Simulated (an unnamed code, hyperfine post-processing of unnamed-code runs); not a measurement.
# 19F NMR of paramagnetic ZrMnF6

How far does Mn shift the 19F and 91Zr resonances of ZrMnF6 at 330 K?

Method: DFT, PBEsol+U, plane-wave PAW, default files (PAW set soft_2), collinear spin, scalar-relativistic, in the unnamed code.

**1. Set-up**

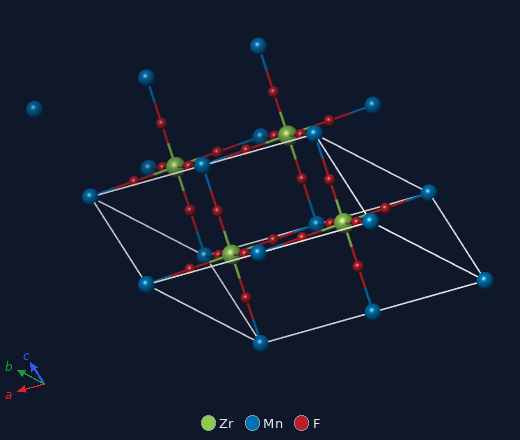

The starting structure, seen from a free direction (zirconium green, manganese blue, fluorine red). 1×1×2 cells are drawn. Bonds to atoms that aren't drawn are left out. Some periodic images of atoms are drawn too.

The cell is a computed entry of the Materials Project; it need not be the form that is stable at ambient conditions. The run's cell holds 16 atoms, a multiple of the primitive cell, so that one ion can be reversed against another. The atoms were relaxed beforehand at this level of theory at fixed cell, with all moments parallel.

**2. All moments parallel**

With all Mn moments parallel, the spin density at each nucleus is that of the fully magnetised paramagnet. A Hubbard U holds the open shell closer to the ion than the plain functional does, which changes how much spin reaches the ligands.

input.yaml reads:

```yaml
crystal:
  lattice:
    - [0.0, 8.22839546, 8.22839546]
    - [4.11419773, 0.0, 4.11419773]
    - [4.11419773, 4.11419773, 0.0]
  atoms:
    - { symbol: Zr, position: [0.25, 0.5, 0.5] }
    - { symbol: Zr, position: [0.75, 0.5, 0.5] }
    - { symbol: Mn, position: [0.0, 0.0, 0.0], spin: 5.0 }
    - { symbol: Mn, position: [0.5, 0.0, 0.0], spin: 5.0 }
    - { symbol: F, position: [0.3718530248, 0.7437061688, 0.2562938908] }
    - { symbol: F, position: [0.8718530248, 0.7437061688, 0.2562938908] }
    - { symbol: F, position: [0.1281469752, 0.2562938312, 0.7437061092] }
    - { symbol: F, position: [0.6281469752, 0.2562938312, 0.7437061092] }
    - { symbol: F, position: [0.3718530248, 0.2562938908, 0.7437061688] }
    - { symbol: F, position: [0.8718530248, 0.2562938908, 0.7437061688] }
    - { symbol: F, position: [0.1281469752, 0.7437061092, 0.2562938312] }
    - { symbol: F, position: [0.6281469752, 0.7437061092, 0.2562938312] }
    - { symbol: F, position: [0.1281469752, 0.7437061092, 0.7437061092] }
    - { symbol: F, position: [0.6281469752, 0.7437061092, 0.7437061092] }
    - { symbol: F, position: [0.3718530248, 0.2562938908, 0.2562938908] }
    - { symbol: F, position: [0.8718530248, 0.2562938908, 0.2562938908] }
magnetization:
  spin_polarized: true
kpoints:
  mp_grid: { grid: [5, 5, 5] }
scf:
  lower_state_search: "off"
  occupations: { method: fermi_dirac, width: 0.02 }
hamiltonian:
  xc: pbesol
  hubbard: [{ species: Mn, l: d, u_eff: 3.9 }]
output:
  efg:
    contact_densities: true
    quadrupole_moments_barn: { Zr: -0.176, Mn: 0.33 }
  forces: false
  write_density: true
  write_potential: true
  elf: true
  volumetric_format: npy
```

Launch:

```sh
$ dft run input.yaml --threads 4 --pin off --max-ram 8192MiB --backend cpu --events-out ev --progress --plain --runs-dir out
```

Numbers of over 12 decimals in the logs are rounded to 6 here.

The program printed:

```text
[a pick of lines, long numbers rounded; other set-up, energy and force rows are left out]
Functional definition: PBEsol
Crystal: 16 atoms, lattice volume = 278.558 Å³
Basis set: ecut = 420 eV, 5497 PW (Γ)
Symmetry: 24 space group operations
Magnetic group: BNS 225.116 (UNI 1618), of the structure as read, at distance tolerance 6.5e-5 Å
k-points: 19 of 125
Functional: x = pbesol(κ = 0.804, μ = 0.123457), c = pbesol(β = 0.046)
SCF iter   1: F=—  HF=-25644.977494 eV  |F-HF|=—  |Δ(HF+E_count)|=         —  Δρ=2.95e-1 (↑9.94e-2 ↓2.95e-1)  dr2=4.48e2  dr2_m=2.80e1  M=5.843 μB ∫|m|=5.843 μB  β_m=0.30  ethr=3.10e-3  ⟨swp⟩=6.0  Hψ=12687  notcnv=0
preconditioner: auto → none  [metal: Δε(μ)=0.002 eV  Ē_g=14.493 eV  σ=0.020 eV  W_gap=0.02  n_scr=60 (ndim 8)  ℏωp=24.2 eV  f_vac=0.247  D(μ)=35.92/eV (n_scr^D=548)  sad-step TF]
SCF iter   2: F=—  HF=-25618.738579 eV  |F-HF|=—  |Δ(HF+E_count)|=    2.62e1  Δρ=4.11e-2 (↑3.85e-2 ↓4.11e-2)  dr2=9.32e0  dr2_m=1.71e-1  M=10.000 μB ∫|m|=10.014 μB  β_m=0.30  ethr=3.10e-3  ⟨swp⟩=5.1  Hψ=9210  notcnv=0  defer=365
preconditioner: auto → Resta (q_TF=auto, 2.427 Å⁻¹)  ε∞=3.5  [insulator: Δε(μ)=3.452 eV  Ē_g=14.514 eV  σ=0.020 eV  W_gap=1.00  n_scr=60 (ndim 8)  ℏωp=22.9 eV  f_vac=0.237  D(μ)=0.00/eV (n_scr^D=0)  ε∞_Penn≈3.5]
SCF iter   3: F=—  HF=-25616.581802 eV  |F-HF|=—  |Δ(HF+E_count)|=    2.16e0  Δρ=2.49e-2 (↑1.92e-2 ↓2.49e-2)  dr2=3.31e0  dr2_m=1.38e-1  M=10.000 μB ∫|m|=10.011 μB  β_m=0.30  ethr=3.10e-3  ⟨swp⟩=2.4  Hψ=6962  notcnv=0  defer=430
SCF iter   4: F=—  HF=-25616.415872 eV  |F-HF|=—  |Δ(HF+E_count)|=   1.66e-1  Δρ=1.61e-2 (↑1.61e-2 ↓8.94e-3)  dr2=5.74e-1  dr2_m=2.76e-1  M=10.000 μB ∫|m|=10.009 μB  β_m=0.30  ethr=2.40e-3  ⟨swp⟩=3.6  Hψ=7286  notcnv=0  defer=417
SCF iter   5: F=—  HF=-25616.448038 eV  |F-HF|=—  |Δ(HF+E_count)|=   3.22e-2  Δρ=7.92e-3 (↑7.92e-3 ↓6.78e-3)  dr2=2.10e-1  dr2_m=1.04e-1  M=10.000 μB ∫|m|=10.010 μB  β_m=0.50  ethr=4.16e-4  ⟨swp⟩=2.7  Hψ=5363  notcnv=0  defer=408
SCF iter   6: F=—  HF=-25616.625628 eV  |F-HF|=—  |Δ(HF+E_count)|=   1.78e-1  Δρ=2.69e-3 (↑2.27e-3 ↓2.69e-3)  dr2=5.62e-2  dr2_m=6.53e-3  M=10.000 μB ∫|m|=10.012 μB  β_m=0.63  ethr=1.52e-4  ⟨swp⟩=3.0  Hψ=6412  notcnv=0  defer=407
SCF iter   7: F=—  HF=-25616.669283 eV  |F-HF|=—  |Δ(HF+E_count)|=   4.37e-2  Δρ=6.16e-4 (↑5.66e-4 ↓6.16e-4)  dr2=8.51e-3  dr2_m=6.64e-5  M=10.000 μB ∫|m|=10.012 μB  β_m=0.71  ethr=4.07e-5  ⟨swp⟩=3.7  Hψ=6235  notcnv=0  defer=403
SCF iter   8: F=—  HF=-25616.678822 eV  |F-HF|=—  |Δ(HF+E_count)|=   9.54e-3  Δρ=4.52e-4 (↑4.52e-4 ↓3.82e-4)  dr2=2.07e-3  dr2_m=9.16e-5  M=10.000 μB ∫|m|=10.011 μB  β_m=0.80  ethr=6.17e-6  ⟨swp⟩=2.5  Hψ=5001  notcnv=0  defer=403
SCF iter   9: F=—  HF=-25616.682683 eV  |F-HF|=—  |Δ(HF+E_count)|=   3.86e-3  Δρ=9.64e-5 (↑9.64e-5 ↓6.67e-5)  dr2=1.09e-4  dr2_m=1.55e-6  M=10.000 μB ∫|m|=10.011 μB  β_m=0.90  ethr=1.50e-6  ⟨swp⟩=2.6  Hψ=6052  notcnv=0  defer=403
SCF iter  10: F=—  HF=-25616.682847 eV  |F-HF|=—  |Δ(HF+E_count)|=   1.64e-4  Δρ=2.81e-5 (↑2.81e-5 ↓1.49e-5)  dr2=3.17e-6  dr2_m=3.36e-7  M=10.000 μB ∫|m|=10.011 μB  β_m=0.95  ethr=7.88e-8  ⟨swp⟩=2.1  Hψ=5545  notcnv=0  defer=403
SCF iter  11: F=—  HF=-25616.683220 eV  |F-HF|=—  |Δ(HF+E_count)|=   3.73e-4  Δρ=3.63e-6 (↑3.59e-6 ↓3.63e-6)  dr2=1.72e-7  dr2_m=2.26e-9  M=10.000 μB ∫|m|=10.011 μB  β_m=0.98  ethr=2.30e-9  ⟨swp⟩=2.0  Hψ=5562  notcnv=0  defer=403
iter 12 met the thresholds in force, and the SCF goes on: an eigenvalue changes by 0.12 meV, over its tolerance of 0.06 meV (output.eigenvalues, Limitations)
SCF iter  12: F=-25616.683221 eV  HF=-25616.683221 eV  |F-HF|=4.39e-9  |Δ(HF+E_count)|=   2.40e-7  Δρ=2.03e-6 (↑2.03e-6 ↓7.41e-7)  dr2=1.07e-8  dr2_m=1.58e-9  M=10.000 μB ∫|m|=10.011 μB  β_m=0.99  ethr=7.25e-11  ⟨swp⟩=10.0  Hψ=11953  notcnv=0
SCF iter  13: F=-25616.683221 eV  HF=-25616.683221 eV  |F-HF|=4.55e-10  |Δ(HF+E_count)|=   7.99e-9  Δρ=1.89e-7 (↑1.89e-7 ↓1.33e-7)  dr2=2.26e-10  dr2_m=4.83e-12  M=10.000 μB ∫|m|=10.011 μB  ethr=7.76e-12  ⟨swp⟩=1.0  Hψ=9037  notcnv=0
SCF 1 converged in 13 iterations: F = -25616.683221 eV  dr2 = 2.26e-10
SCF converged after 13 iterations
an eigenvalue changed by more than its tolerance at an iteration that met the thresholds in force, so the SCF went on 1 time: the last check found none over its tolerance
Magnetization: 10.0000 μB (74.0000 up, 64.0000 down)
Absolute magnetization: 10.0115 μB (∫|ρ↑−ρ↓|, with the PAW one-centre terms)
Per-site moments (μB) at R_I (Å): [(0.014697, 0.827190), (0.014697, 0.827190), (4.238756, 0.869916), (4.238756, 0.869916), (0.019288, 0.827190), (0.019288, 0.827190), (0.019288, 0.827190), (0.019288, 0.827190), (0.019288, 0.827190), (0.019288, 0.827190), (0.019288, 0.827190), (0.019288, 0.827190), (0.019288, 0.827190), (0.019288, 0.827190), (0.019288, 0.827190), (0.019288, 0.827190)]
Free energy (F): -25616.683221 eV
Fermi energy:    4.154709 eV
--- PAW observables at the nuclei: V_zz in 10²¹ V/m², potentials from the cell's mean, atoms counted from 1 ---
  atom   1  Zr V_zz =    -0.000031   η = 0.0000   by run symmetry: allowed   C_q = +0.0001 MHz
            electrostatic potential = -5915.438243 V   contact ρ = 489721.665768 e/Å³   contact ρ_s (e/Å³): all electrons +0.469889, valence +0.492165
  atom   2  Zr V_zz =    -0.000031   η = 0.0000   by run symmetry: allowed   C_q = +0.0001 MHz
            electrostatic potential = -5915.438243 V   contact ρ = 489721.665768 e/Å³   contact ρ_s (e/Å³): all electrons +0.469889, valence +0.492165
  atom   3  Mn V_zz =    -0.000230   η = 0.0000   by run symmetry: allowed   C_q = -0.0018 MHz
            electrostatic potential = -3022.861245 V   contact ρ = 87568.520695 e/Å³   contact ρ_s (e/Å³): all electrons -5.490164, valence +4.664665
  atom   4  Mn V_zz =    -0.000230   η = 0.0000   by run symmetry: allowed   C_q = -0.0018 MHz
            electrostatic potential = -3022.861245 V   contact ρ = 87568.520695 e/Å³   contact ρ_s (e/Å³): all electrons -5.490164, valence +4.664665
  atom   5  F  V_zz =    +6.389082   η = 0.0001   by run symmetry: allowed
            electrostatic potential = -733.572815 V   contact ρ = 3109.237089 e/Å³   contact ρ_s (e/Å³): all electrons +0.404981, valence +0.460416
  atom   6  F  V_zz =    +6.389082   η = 0.0001   by run symmetry: allowed
            electrostatic potential = -733.572815 V   contact ρ = 3109.237089 e/Å³   contact ρ_s (e/Å³): all electrons +0.404981, valence +0.460416
  atom   7  F  V_zz =    +6.389082   η = 0.0001   by run symmetry: allowed
            electrostatic potential = -733.572815 V   contact ρ = 3109.237089 e/Å³   contact ρ_s (e/Å³): all electrons +0.404981, valence +0.460416
  atom   8  F  V_zz =    +6.389082   η = 0.0001   by run symmetry: allowed
            electrostatic potential = -733.572815 V   contact ρ = 3109.237089 e/Å³   contact ρ_s (e/Å³): all electrons +0.404981, valence +0.460416
  atom   9  F  V_zz =    +6.389082   η = 0.0001   by run symmetry: allowed
            electrostatic potential = -733.572815 V   contact ρ = 3109.237089 e/Å³   contact ρ_s (e/Å³): all electrons +0.404981, valence +0.460416
  atom  10  F  V_zz =    +6.389082   η = 0.0001   by run symmetry: allowed
            electrostatic potential = -733.572815 V   contact ρ = 3109.237089 e/Å³   contact ρ_s (e/Å³): all electrons +0.404981, valence +0.460416
  atom  11  F  V_zz =    +6.389082   η = 0.0001   by run symmetry: allowed
            electrostatic potential = -733.572815 V   contact ρ = 3109.237089 e/Å³   contact ρ_s (e/Å³): all electrons +0.404981, valence +0.460416
  atom  12  F  V_zz =    +6.389082   η = 0.0001   by run symmetry: allowed
            electrostatic potential = -733.572815 V   contact ρ = 3109.237089 e/Å³   contact ρ_s (e/Å³): all electrons +0.404981, valence +0.460416
  atom  13  F  V_zz =    +6.389082   η = 0.0001   by run symmetry: allowed
            electrostatic potential = -733.572815 V   contact ρ = 3109.237089 e/Å³   contact ρ_s (e/Å³): all electrons +0.404981, valence +0.460416
  atom  14  F  V_zz =    +6.389082   η = 0.0001   by run symmetry: allowed
            electrostatic potential = -733.572815 V   contact ρ = 3109.237089 e/Å³   contact ρ_s (e/Å³): all electrons +0.404981, valence +0.460416
  atom  15  F  V_zz =    +6.389082   η = 0.0001   by run symmetry: allowed
            electrostatic potential = -733.572815 V   contact ρ = 3109.237089 e/Å³   contact ρ_s (e/Å³): all electrons +0.404981, valence +0.460416
  atom  16  F  V_zz =    +6.389082   η = 0.0001   by run symmetry: allowed
            electrostatic potential = -733.572815 V   contact ρ = 3109.237089 e/Å³   contact ρ_s (e/Å³): all electrons +0.404981, valence +0.460416
--- Band table (eV; the first three rows and the last of 38) ---
  k-point 0 ↑: bands = ["-77.2246", "-77.2246", "-46.1990", "-46.1989", "-46.1158", "-46.1158", "-46.1158", "-46.1158", "-46.1158", "-46.1156", "-24.8866", "-24.8787", "-24.8787", "-24.8763", "-24.8763", "-24.8763", "-20.2840", "-20.1275", "-20.1275", "-20.1177", "-20.1177", "-20.1173", "-19.3640", "-19.2021", "-19.2021", "-19.1899", "-19.1899", "-19.1899", "-4.1210", "-4.1210", "-3.8544", "-3.5206", "-3.5206", "-3.0 [...]
  k-point 1 ↑: bands = ["-77.2246", "-77.2246", "-46.1991", "-46.1989", "-46.1158", "-46.1158", "-46.1158", "-46.1158", "-46.1157", "-46.1157", "-24.8837", "-24.8799", "-24.8786", "-24.8783", "-24.8771", "-24.8771", "-20.2329", "-20.1792", "-20.1241", "-20.1241", "-20.1197", "-20.1185", "-19.2983", "-19.2435", "-19.1995", "-19.1988", "-19.1941", "-19.1941", "-3.9827", "-3.9827", "-3.9162", "-3.8260", "-3.6867", "-3.4 [...]
  k-point 2 ↑: bands = ["-77.2246", "-77.2246", "-46.1992", "-46.1990", "-46.1158", "-46.1158", "-46.1158", "-46.1158", "-46.1158", "-46.1156", "-24.8856", "-24.8793", "-24.8784", "-24.8784", "-24.8781", "-24.8777", "-20.2632", "-20.1363", "-20.1229", "-20.1204", "-20.1187", "-20.1187", "-19.3443", "-19.2077", "-19.2009", "-19.2009", "-19.1951", "-19.1935", "-4.2612", "-4.0900", "-3.7068", "-3.6330", "-3.6330", "-3.2 [...]
  k-point 18 ↓: bands = ["-72.1330", "-72.1330", "-46.1791", "-46.1790", "-41.1148", "-41.1148", "-41.1148", "-41.1148", "-41.1148", "-41.1148", "-24.8569", "-24.8564", "-24.8526", "-24.8510", "-24.8504", "-24.8504", "-20.1585", "-20.1499", "-20.0691", "-20.0621", "-20.0515", "-20.0496", "-19.2261", "-19.2147", "-19.1459", "-19.1357", "-19.1251", "-19.1239", "-3.8533", "-3.7228", "-3.3957", "-3.3822", "-3.0088", "-2. [...]
Occupation matrices written to <dir>
```

Elapsed: 31 s, on 4 threads of Arm Neoverse V1, shared host; peak memory 1.5 GiB; 2 min of CPU time.

The cell holds 10.00 μB on 2 Mn, so S = 2.50. The contact field is B = (2μ₀/3) μB ρ_s, 7.769 T for 1 e/Å³, and A_iso = γB/(2πS) sums over all ions. The valence part leaves out the polarisation of the shells that the files keep in the core (H has none; for Li and Na most or all inner electrons count as valence):

| site | atom | atoms in cell | links to Mn | field (T) | valence part (T) | A_iso (MHz) |
| --- | --- | --- | --- | --- | --- | --- |
| F | 5 | 12 | bonded to 1 Mn at 2.11 Å | 3.15 | 3.58 | 50.4 |
| Zr | 1 | 2 | 6 Mn through links of 180° (6) | 3.65 | 3.82 | -5.80 |

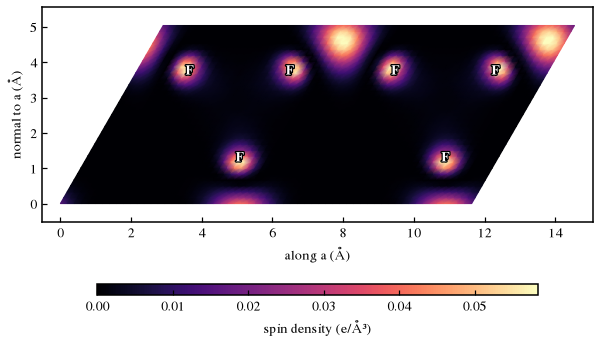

Spin density in the ac plane at fractional y = 0.256, with atoms of F within 0.2 Å of it.

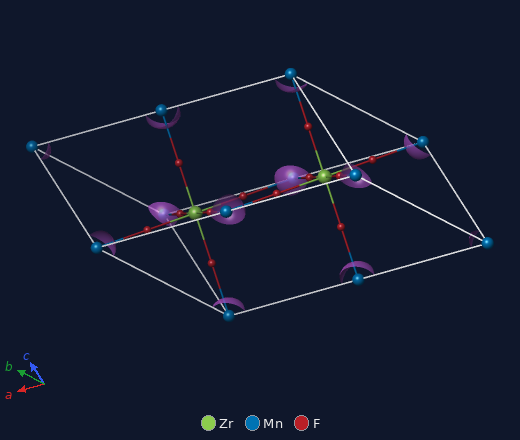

Surface of spin density = 0.7 e/Å³, which holds about 70 % of the integral of its size. Bonds to atoms that aren't drawn are left out.

**3. Spin flips**

Above the ordering point the moments are not free: their couplings set the Weiss constant, which scales every shift. Reversing one ion measures these couplings, and shows at once how much of each shift that ion sends.

Changes to input.yaml since step 2:

```diff
@@ -8,4 +8,4 @@
     - { symbol: Zr, position: [0.75, 0.5, 0.5] }
-    - { symbol: Mn, position: [0.0, 0.0, 0.0], spin: 5.0 }
-    - { symbol: Mn, position: [0.5, 0.0, 0.0], spin: 5.0 }
+    - { symbol: Mn, position: [0.0, 0.0, 0.0], spin: -4.2 }
+    - { symbol: Mn, position: [0.5, 0.0, 0.0], spin: 4.2 }
     - { symbol: F, position: [0.3718530248, 0.7437061688, 0.2562938908] }
@@ -37,5 +37 @@
   forces: false
-  write_density: true
-  write_potential: true
-  elf: true
-  volumetric_format: npy
```

The program printed:

```text
[a pick of lines, long numbers rounded; other set-up, energy and force rows are left out]
[...]
atom   1  Zr V_zz =    -0.005250   η = 0.0000   by run symmetry: allowed   C_q = +0.0223 MHz
[...]
atom   2  Zr V_zz =    -0.005250   η = 0.0000   by run symmetry: allowed   C_q = +0.0223 MHz
[...]
atom   3  Mn V_zz =    -0.000402   η = 0.0000   by run symmetry: allowed   C_q = -0.0032 MHz
[...]
atom   4  Mn V_zz =    -0.000402   η = 0.0000   by run symmetry: allowed   C_q = -0.0032 MHz
[...]
atom   5  F  V_zz =    +6.392524   η = 0.0001   by run symmetry: allowed
[...]
atom   6  F  V_zz =    +6.392524   η = 0.0001   by run symmetry: allowed
[...]
atom   7  F  V_zz =    +6.392524   η = 0.0001   by run symmetry: allowed
[...]
atom   8  F  V_zz =    +6.392524   η = 0.0001   by run symmetry: allowed
[...]
atom   9  F  V_zz =    +6.392524   η = 0.0001   by run symmetry: allowed
[...]
atom  10  F  V_zz =    +6.392524   η = 0.0001   by run symmetry: allowed
[...]
atom  11  F  V_zz =    +6.392524   η = 0.0001   by run symmetry: allowed
[...]
atom  12  F  V_zz =    +6.392524   η = 0.0001   by run symmetry: allowed
[...]
atom  13  F  V_zz =    +6.392524   η = 0.0001   by run symmetry: allowed
[...]
atom  14  F  V_zz =    +6.392524   η = 0.0001   by run symmetry: allowed
[...]
atom  15  F  V_zz =    +6.392524   η = 0.0001   by run symmetry: allowed
[...]
atom  16  F  V_zz =    +6.392524   η = 0.0001   by run symmetry: allowed
[...]
Occupation matrices written to <dir>
```

Elapsed: 13 s, on 4 threads; peak memory 1.4 GiB; 48 s of CPU time.

The parallel state has -25616.6832 eV at zero smearing. Each flip reverses one ion with all its periodic images. It gives an energy and, by half the change of the contact field, the share of that set of ions in each shift at 330 K (ppm; atoms of one site can get unlike shares):

| atom reversed | energy (eV) | change (meV) | F | Zr |
| --- | --- | --- | --- | --- |
| Mn3 | -25616.6853 | -2.1 | 343 / 14600 | 8670 |

In mean-field theory Θ = ΔE (S + 1) / (6 S k_B): Θ = -6 K. Couplings between an ion and its own images are missing, and in this cell images lie no farther than 1.2 times the shortest distance between magnetic ions, so couplings that may matter are lost and this Θ is not relied on. Θ = 0 is used for the shifts.

**4. The ladder of functionals**

Spin transfer to the ligands hangs on how far the functional delocalises the open shell, so other levels show how much the fields depend on it.

Contact fields (T) with all moments parallel; times on 4 threads of Arm Neoverse V1, shared host.

| level | moment (μB) | time | F | Zr |
| --- | --- | --- | --- | --- |
| PBEsol +U Mn 3.9 eV | 10.00 | 31 s | 3.15 | 3.65 |
| LDA +U Mn 3.9 eV | 10.00 | 25 s | 2.98 | 3.84 |
| PBEsol | 10.00 | 33 s | 3.81 | 4.81 |

**5. Scaling to the paramagnet**

The shift is δ = B · g μB (S + 1) / (3 k_B (T − Θ)) with g = 2; at 330 K and Θ = 0 K one tesla gives 4749 ppm. The anisotropy is a sum over point dipoles on the Mn ions, scaled alike; on atoms bound to Mn, spin in their own p shell adds an anisotropy that this leaves out.

| site | nucleus | δ_iso (ppm) | reduced anisotropy (ppm) | asymmetry |
| --- | --- | --- | --- | --- |
| F | 19F | 14900 | 4380 | 0.00 |
| Zr | 91Zr | 17300 | 0.0 | 0.00 |

The reduced anisotropy is δ_zz − δ_iso, with zz the principal value farthest from δ_iso. The Weiss constant adds its own doubt: exchange couplings from semilocal functionals with a U can miss even their sign, and a Θ lower by 100 K would lower every shift by 23 %.

**6. Results**

| Item | Value |
| --- | --- |
| spin of Mn | 2.50 |
| Weiss constant, mean field (rough, not used) | -6 K |
| 19F contact shift at 330 K, Θ = 0 K | 14900 ppm |
| 91Zr contact shift at 330 K, Θ = 0 K | 17300 ppm |

What this shows: At 330 K the Mn moments shift 19F on F by 14900 ppm and 91Zr on Zr by 17300 ppm, scaled with a pure Curie law. No measured Weiss constant is at hand, and the one from single flips is too rough to scale with, so the shifts are given for a pure Curie law; each 30 K of Θ would move them by about 9 %. Over the levels shown that keep the moment, the field at F runs from 2.98 T (LDA +U Mn 3.9 eV) to 3.81 T (PBEsol). 2 further runs of this session (trial settings, or flips that did not finish) are not shown. All this holds only well above the ordering temperature and the strongest exchange, neither of which is computed. The orbital (chemical) shift and the pseudocontact shift from g anisotropy are not included. For anions bound to the magnetic ion the point-dipole anisotropy lacks the spin in their own p orbitals, and their lines are broad and relax fast. The dipole sum is for a spherical crystallite; bulk susceptibility, which broadens real lines, and quadrupolar couplings are left out.

[Logs are printed without paths, hosts, clocks, repeated set-up lines and the standing remarks that a program may print on its own settings, such as how far it seeks lower states.]

[Hosts, paths, dates, database ids (printed as entryN), source tags and the programs' standing remarks are cut or masked in the printed files.]
